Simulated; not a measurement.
# Magnetic order in a calculation of EuMg₂Bi₂

EuMg₂Bi₂ in the trigonal space group P3̄m1. Collinear spins, LDA+U. Red arrows stand for moments up, blue ones for moments down; the arrows' direction in space is only a way to draw them. Other atoms are drawn small. Thin lines mark a cell that repeats in the calculation.

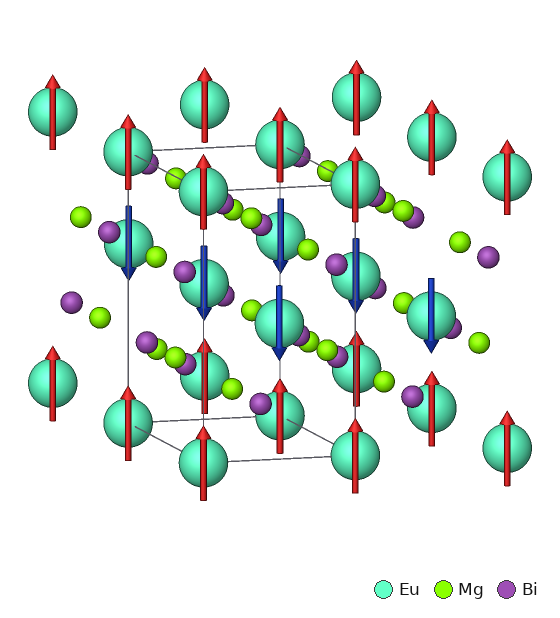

The Eu atoms carry 6.96 μB each, as the program attributes them to the atoms. Counted once each, as many moments point up as down, so the order is antiferromagnetic; the picture shows some atoms more than once. Seen from any one Eu atom, of the 6 Eu at 4.77 Å, 2 are parallel and 4 antiparallel. Whether this order is the lowest in energy takes runs of other orders to tell.

Measured cost: 96 s on 4 threads of Arm Neoverse V2, shared host (SCF, LDA+U, spin-polarised, EuMg2Bi2, 10 atoms, k-mesh 10×5×6, cutoff 420 eV).
